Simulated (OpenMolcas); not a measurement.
# A workflow on Si3H8 (trisilane), part 3 of 3

OpenMolcas 26.06. Earlier steps stand in the parts before.

### Step 6. An energy scan at MC-PDFT[tPBE](2,2)/ANO-R1 (sfX2C, RICD fitting) (run 5)

Contents of step5.input:

```
>>> COPY $CurrDir/step2.RasOrb $Project.RasOrb
>>> ForEach K in (1, 2, 3, 4, 5, 6, 7, 8, 9)

&GATEWAY
  Coord = $CurrDir/point$K.xyz
  Basis = ANO-R1
  Group = NoSym
  RICD

&SEWARD

&RASSCF
  FileOrb = $Project.RasOrb
  Spin = 1
  Nactel = 2 0 0
  Inactive = 24
  Ras2 = 2
  OrbListing = Nothing

&MCPDFT
  KSDFT = T:PBE
>>> EndDo
```

Run with:

```sh
$ export MOLCAS_MEM=1860
$ pymolcas step5.input > step5.log
```

Output:

```text
--- Start Module: gateway ---

                                              &GATEWAY

                       available to each process: 1.9 GB of memory, 1 thread

++    Symmetry information:
      ---------------------

                    Character Table for C1

                             E
                    a        1  x, y, xy, Rz, z, xz, Ry, yz, Rx, I
--

++    Basis set information:
      ----------------------

      Basis set label: SI.ANO-R...4S3P1D.

      Electronic valence basis set:
      ------------------
      Associated Effective Charge  14.000000 au
      Associated Actual Charge     14.000000 au
      Nuclear Model: Finite nucleus - Gaussian distribution
        Gaussian exponent, Xi/bohr**(-2):  4.34677E+08

      Shell  nPrim  nBasis  Cartesian Spherical Contaminant
         s      16       4        X
         p      11       3        X
         d       7       1                 X

      Basis set label: H.ANO-R...2S1P.

      Electronic valence basis set:
      ------------------
      Associated Effective Charge   1.000000 au
      Associated Actual Charge      1.000000 au
      Nuclear Model: Finite nucleus - Gaussian distribution
        Gaussian exponent, Xi/bohr**(-2):  2.12482E+09

      Shell  nPrim  nBasis  Cartesian Spherical Contaminant
         s       7       2        X
         p       4       1        X
--

++    Molecular structure info:
      -------------------------

                    ************************************************
                    **** Cartesian Coordinates / bohr, angstrom ****
                    ************************************************

     Center  Label                x              y              z                     x              y              z
        1      SI1             -2.285431       2.171061      -0.949262             -1.209398       1.148876      -0.502328
        2      SI2             -0.874131      -1.525576      -0.559964             -0.462570      -0.807300      -0.296320
        3      SI3              3.083901      -1.463404       1.403594              1.631930      -0.774400       0.742750
[... 7 lines of this table left out ...]
       11      H11              4.118866      -4.061324       1.690870              2.179610      -2.149160       0.894770

                    ***************************************
                    *    InterNuclear Distances / bohr    *
                    ***************************************

               1 SI1           2 SI2           3 SI3           4 H4            5 H5            6 H6
    1 SI1      0.000000
    2 SI2      3.975984        0.000000
    3 SI3      6.897463        4.418760        0.000000
    4 H4       2.811210        5.639830        9.402959        0.000000
[... 6 lines of this table left out ...]
   11 H11      9.318151        6.035419        2.811204       11.558979        9.967558        9.971301

               7 H7            8 H8            9 H9           10 H10          11 H11
    7 H7       0.000000
    8 H8       4.559602        0.000000
    9 H9       8.242819        6.863051        0.000000
   10 H10      6.867472        8.242808        4.564479        0.000000
   11 H11      6.890153        6.894358        4.569450        4.569429        0.000000

                    *******************************************
                    *    InterNuclear Distances / angstrom    *
                    *******************************************

               1 SI1           2 SI2           3 SI3           4 H4            5 H5            6 H6
    1 SI1      0.000000
    2 SI2      2.104000        0.000000
    3 SI3      3.649980        2.338307        0.000000
    4 H4       1.487629        2.984469        4.975832        0.000000
[... 6 lines of this table left out ...]
   11 H11      4.930953        3.193806        1.487625        6.116748        5.274604        5.276585

               7 H7            8 H8            9 H9           10 H10          11 H11
    7 H7       0.000000
    8 H8       2.412838        0.000000
    9 H9       4.361912        3.631770        0.000000
   10 H10      3.634110        4.361906        2.415419        0.000000
   11 H11      3.646112        3.648337        2.418049        2.418038        0.000000

                    **************************************
                    *    Valence Bond Angles / degree    *
                    **************************************
                          Atom centers                 Phi
                      4 H4       1 SI1      5 H5       108.72
                      4 H4       1 SI1      6 H6       108.72
                      5 H5       1 SI1      6 H6       108.54
                      7 H7       2 SI2      8 H8       108.11
                      9 H9       3 SI3     10 H10      108.54
                      9 H9       3 SI3     11 H11      108.72
                     10 H10      3 SI3     11 H11      108.72
--

            Nuclear Potential Energy            200.80056876 au

--- Stop Module: gateway /rc=_RC_ALL_IS_WELL_ ---

--- Start Module: seward ---

                                              &SEWARD

                       available to each process: 1.9 GB of memory, 1 thread

[... 126 lines left out ...]
      Convergence after 15 iterations
[... 12 lines left out ...]
      conf/sym  11     Coeff  Weight
[... 14 lines left out ...]
      RASSCF energy for state  1                   -873.26458099
[... 42 lines left out ...]
      Dipole Moment (debye):
[... 126 lines left out ...]
      Wave function energy weight                0.00
[... 241 lines left out ...]
      Nuclear repulsion energy =  193.12737917
[... 89 lines left out ...]
      printout of CI-coefficients larger than  0.05 for root  1
[... 9 lines left out ...]
      *                                                    Final results                                                     *
[... 19 lines left out ...]
::    RASSCF root number  1 Total energy:   -873.28785441
[... 100 lines left out ...]
      Spin density orbitals for root   1 are written to the SPDORB.1 file
[... 117 lines left out ...]
      Total MCPDFT energy for state   1                                  -874.62641442
[... 258 lines left out ...]
      Convergence after  9 iterations
[... 12 lines left out ...]
      conf/sym  11     Coeff  Weight
[... 14 lines left out ...]
      RASSCF energy for state  1                   -873.28525247
[... 42 lines left out ...]
      Dipole Moment (debye):
[... 126 lines left out ...]
      Wave function energy weight                0.00
[... 241 lines left out ...]
      Nuclear repulsion energy =  178.33476576
[... 89 lines left out ...]
      printout of CI-coefficients larger than  0.05 for root  1
[... 9 lines left out ...]
      *                                                    Final results                                                     *
[... 19 lines left out ...]
::    RASSCF root number  1 Total energy:   -873.26311606
[... 100 lines left out ...]
      Spin density orbitals for root   1 are written to the SPDORB.1 file
[... 117 lines left out ...]
      Total MCPDFT energy for state   1                                  -874.59346909
[... 258 lines left out ...]
      Convergence after 11 iterations
[... 12 lines left out ...]
      conf/sym  11     Coeff  Weight
[... 14 lines left out ...]
      RASSCF energy for state  1                   -873.22955028
[... 42 lines left out ...]
      Dipole Moment (debye):
[... 126 lines left out ...]
      Wave function energy weight                0.00
[... 241 lines left out ...]
      Nuclear repulsion energy =  160.91548269
[... 89 lines left out ...]
      printout of CI-coefficients larger than  0.05 for root  1
[... 9 lines left out ...]
      *                                                    Final results                                                     *
[... 19 lines left out ...]
::    RASSCF root number  1 Total energy:   -873.20233957
[... 100 lines left out ...]
      Spin density orbitals for root   1 are written to the SPDORB.1 file
[... 117 lines left out ...]
      Total MCPDFT energy for state   1                                  -874.52090199
[... 259 lines left out ...]
      Convergence after 10 iterations
[... 12 lines left out ...]
      conf/sym  11     Coeff  Weight
[... 14 lines left out ...]
      RASSCF energy for state  1                   -873.19067539
[... 42 lines left out ...]
      Dipole Moment (debye):
[... 126 lines left out ...]
      Wave function energy weight                0.00
[... 241 lines left out ...]
      Nuclear repulsion energy =  145.05672361
[... 89 lines left out ...]
      printout of CI-coefficients larger than  0.05 for root  1
[... 9 lines left out ...]
      *                                                    Final results                                                     *
[... 19 lines left out ...]
::    RASSCF root number  1 Total energy:   -873.18790663
[... 100 lines left out ...]
      Spin density orbitals for root   1 are written to the SPDORB.1 file
[... 117 lines left out ...]
      Total MCPDFT energy for state   1                                  -874.50149599
[... 258 lines left out ...]
      Convergence after  5 iterations
[... 12 lines left out ...]
      conf/sym  11     Coeff  Weight
[... 14 lines left out ...]
      RASSCF energy for state  1                   -873.18759675
[... 42 lines left out ...]
      Dipole Moment (debye):
[... 43 lines left out ...]
        SI1          H5             0.778  |   SI3          H9             0.796
        SI1          H6             0.782  |   SI3          H10            0.797
        SI3          H11            0.794  |
      -------------------------------------------------------------------------------------
      NBO located     11.016 electrons involved in    7 bonds.
      NBO located      0.978 non-bonded electrons on atom SI1
      NBO located      1.000 non-bonded electrons on atom SI1
      NBO located      1.000 non-bonded electrons on atom SI1
      NBO located      0.992 non-bonded electrons on atom SI1
      NBO located      0.992 non-bonded electrons on atom SI1
      NBO located      0.987 non-bonded electrons on atom SI2
      NBO located      0.999 non-bonded electrons on atom SI2
      NBO located      1.000 non-bonded electrons on atom SI2
      NBO located      1.000 non-bonded electrons on atom SI2
      NBO located      0.999 non-bonded electrons on atom SI2
      NBO located      0.974 non-bonded electrons on atom SI3
      NBO located      1.000 non-bonded electrons on atom SI3
      NBO located      0.999 non-bonded electrons on atom SI3
      NBO located      0.992 non-bonded electrons on atom SI3
      NBO located      0.992 non-bonded electrons on atom SI3
      The remaining    2.686 electrons are to be considered as diffuse
--

--

      Average orbitals are written to the RASORB file
      Natural orbitals for root   1 are written to the RASORB.1 file
      Spin density orbitals for root   1 are written to the SPDORB.1 file

--- Stop Module: rasscf /rc=_RC_ALL_IS_WELL_ ---
--- Module rasscf spent 4 seconds ---

--- Start Module: mcpdft ---

                                              &MCPDFT

                       available to each process: 1.9 GB of memory, 1 thread

 ###############################################################################
 ###    WARNING: Deprecation warning: KSDF should be replaced                ###
 ###    with FUNC keyword                                                    ###
 ###############################################################################

++    Wave function specifications:
      -----------------------------

      Number of closed shell electrons          48
      Number of electrons in active shells       2
      Max number of holes in RAS1 space          0
      Max nr of electrons in RAS3 space          0
      Number of inactive orbitals               24
      Number of active orbitals                  2
      Number of secondary orbitals              68
      Spin quantum number                      0.0
      State symmetry                             1
      Number of CSFs                             3
      Number of RASSCF root(s) available         1
--

++    Orbital specifications:
      -----------------------

      Symmetry species                           1
                                                 a
      Frozen orbitals                            0
      Inactive orbitals                         24
      Active orbitals                            2
      RAS1 orbitals                              0
      RAS2 orbitals                              2
      RAS3 orbitals                              0
      Secondary orbitals                        68
      Deleted orbitals                           0
      Number of basis functions                 94
--

++    MCPDFT specifications:
      ----------------------

      Cholesky decomposition                     On
      Type of calculation                        MC-PDFT
      On-Top Functional                          T:PBE
      Exchange scaling factor                    1.00
      Correlation scaling factor                 1.00
      Wave function energy weight                0.00
--

      Numerical integration parameters
      --------------------------------
      Radial quadrature type:                         MHL
      Size of radial grid:                            75
      Lebedev angular grid:                           29
      Angular grid pruned with the crowding factor:  3.00E+00
                                 and fading factor:  6.00E+00
      Screening threshold for integral computation:   1.00E-11
      Radial quadrature accuracy:                     1.00E-25
      Maximum batch size:                             128
      AO values are stored on disk

++    DFT functional specifications:
      ------------------------------
      Using Libxc version: 6.2.2
      Please cite the following reference:
      S. Lehtola, C. Steigemann, M. J.T. Oliveira, and M. A.L. Marques.,  SoftwareX 7, 1–5 (2018) doi:10.1016/j.softx.2017.11.002

      * Perdew, Burke & Ernzerhof
        - J. P. Perdew, K. Burke, and M. Ernzerhof.,  Phys. Rev. Lett. 77, 3865 (1996) doi:10.1103/PhysRevLett.77.3865
        - J. P. Perdew, K. Burke, and M. Ernzerhof.,  Phys. Rev. Lett. 78, 1396 (1997) doi:10.1103/PhysRevLett.78.1396
      * Perdew, Burke & Ernzerhof
        - J. P. Perdew, K. Burke, and M. Ernzerhof.,  Phys. Rev. Lett. 77, 3865 (1996) doi:10.1103/PhysRevLett.77.3865
        - J. P. Perdew, K. Burke, and M. Ernzerhof.,  Phys. Rev. Lett. 78, 1396 (1997) doi:10.1103/PhysRevLett.78.1396
--
   File JOBOLD not found -- use JOBIPH.
      The MO-coefficients are taken from the file:
      JOBIPH
 Reference MC-SCF energies taken from JOBIPH

++    MC-PDFT RESULTS, STATE 0001
      ---------------------------

      MCSCF reference energy                                             -873.18759675

      Integrated total density:                                                 50.000
      Integrated alpha density before functional transformation:                25.000
      Integrated  beta density before functional transformation:                25.000
      Integrated alpha density  after functional transformation:                25.999
      Integrated  beta density  after functional transformation:                24.001
      Integrated alpha tau     before functional transformation:                 0.000
      Integrated  beta tau     before functional transformation:                 0.000
      Integrated alpha tau      after functional transformation:                 0.000
      Integrated  beta tau      after functional transformation:                 0.000
      NOTE:
      Densities after transformation are intermediate quantities
      and should not be interpreted as real spin densities

      Exchange energy scaling factor                                          1.000000
      Correlation energy scaling factor                                       1.000000

      Integrated alpha exchange energy                                      -32.181203
      Integrated beta  exchange energy                                      -31.495603
      Integrated  correlation   energy                                       -1.737269

      Nuclear Repulsion energy                                            136.68071520
      CASSCF contribution energy                                         -809.08719769
      On-top energy                                                       -65.41407494

      Total MCPDFT energy for state   1                                  -874.50127264
--

::    MCPDFT root number  1 Total energy:   -874.50127264

--- Stop Module: mcpdft /rc=_RC_ALL_IS_WELL_ ---
--- Module mcpdft spent 2 seconds ---

>>> END FOREACH

.##################.
.# Happy landing! #.
.##################.

    Timing: Wall=121.31 User=110.95 System=9.40
```

Wall time 2 min (1 thread of AMD EPYC 7R43 (Zen 3), shared host); peak memory 0.086 GiB.

The scan, from its lowest point:

```
Si2–Si1 (Å)  energy (kJ/mol)
      2.104             42.6
      2.338              0.0
      2.572             17.9
      2.923             86.5
      3.391            187.6
      3.975            277.0
      4.677            318.8
      5.612            328.0
      7.015            328.6
```

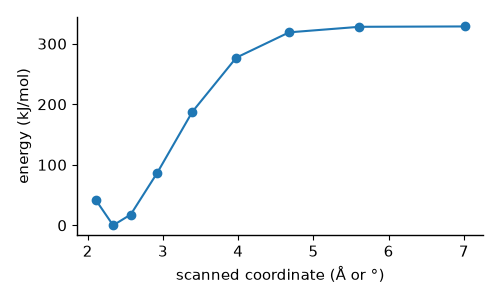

Energy along the scan.

### Step 7. Outcome

The summary covers parts 1 to 3.

```
                                                   quantity          value
                             run 1, HF/ANO-R0: total energy  -872.44626 Eh
                            run 1, HF/ANO-R0: dipole moment         0.32 D
                              run 1, HF/ANO-R0: HOMO energy      -12.85 eV
                              run 1, HF/ANO-R0: LUMO energy        1.74 eV
                            run 1, HF/ANO-R0: HOMO–LUMO gap       14.60 eV
                    run 2, CASSCF(2,2)/ANO-R1: total energy  -873.28786 Eh
  run 2, CASSCF(2,2)/ANO-R1: dipole moment (CASSCF density)         0.11 D
       run 3, CASPT2(2,2)/ANO-R1: lowest energy of the scan  -873.58728 Eh
    run 4, SC-NEVPT2(2,2)/ANO-R1: lowest energy of the scan  -873.58333 Eh
run 5, MC-PDFT[tPBE](2,2)/ANO-R1: lowest energy of the scan  -874.62641 Eh
```
